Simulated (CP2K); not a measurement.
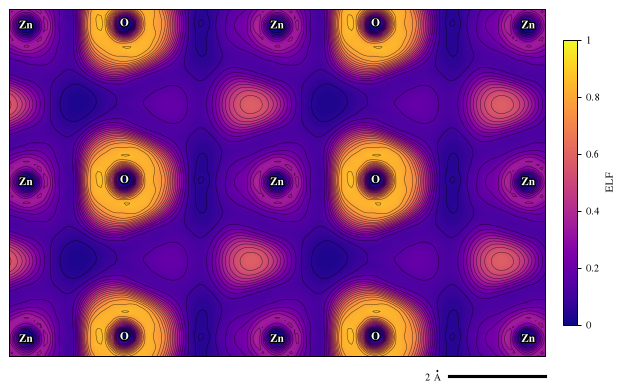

*ZnO. ELF on the (11̄0) plane of the conventional cell.*

Space group P1; changed on purpose from its base cell (atoms moved at random by about 0.05 A); not relaxed (largest force 1.0 eV/Å); computed pressure about 7 GPa in this cell.

Method: CP2K 2026.2, Kohn-Sham DFT of a periodic cell, PBE, GTH-PBE with UZH-TZVP basis.

```
Zn O
1.0
     1.62465   -2.81398    0.00000
     1.62465    2.81398    0.00000
     0.00000    0.00000    5.20571
Zn O
2 2
Direct
  0.32825 0.66956 0.99236
  0.66775 0.31933 0.51416
  0.65515 0.33169 0.88788
  0.34548 0.68061 0.38486
```

### Interpret the plot.

The section cuts through Zn and O sites. Atoms just off the plane (Zn, 0.9 Å away and O, 0.9 Å away) can leave unmarked features too. Zn–O (2.04 Å): the ELF is about 0.20 at the midpoint (no localised pair shows between them).

### Metal or insulator at this level of theory?

It is gapped, with a Kohn–Sham gap of 0.77 eV on the k-point mesh, an upper bound to the gap of this method.

The PBE single point behind this (4 atoms in its input) needed 4.5 min on one thread of Arm Neoverse V1. The command was `OMP_NUM_THREADS=1 cp2k.psmp -i zno_scf.inp -o zno_scf.out`. The host was shared with other jobs.
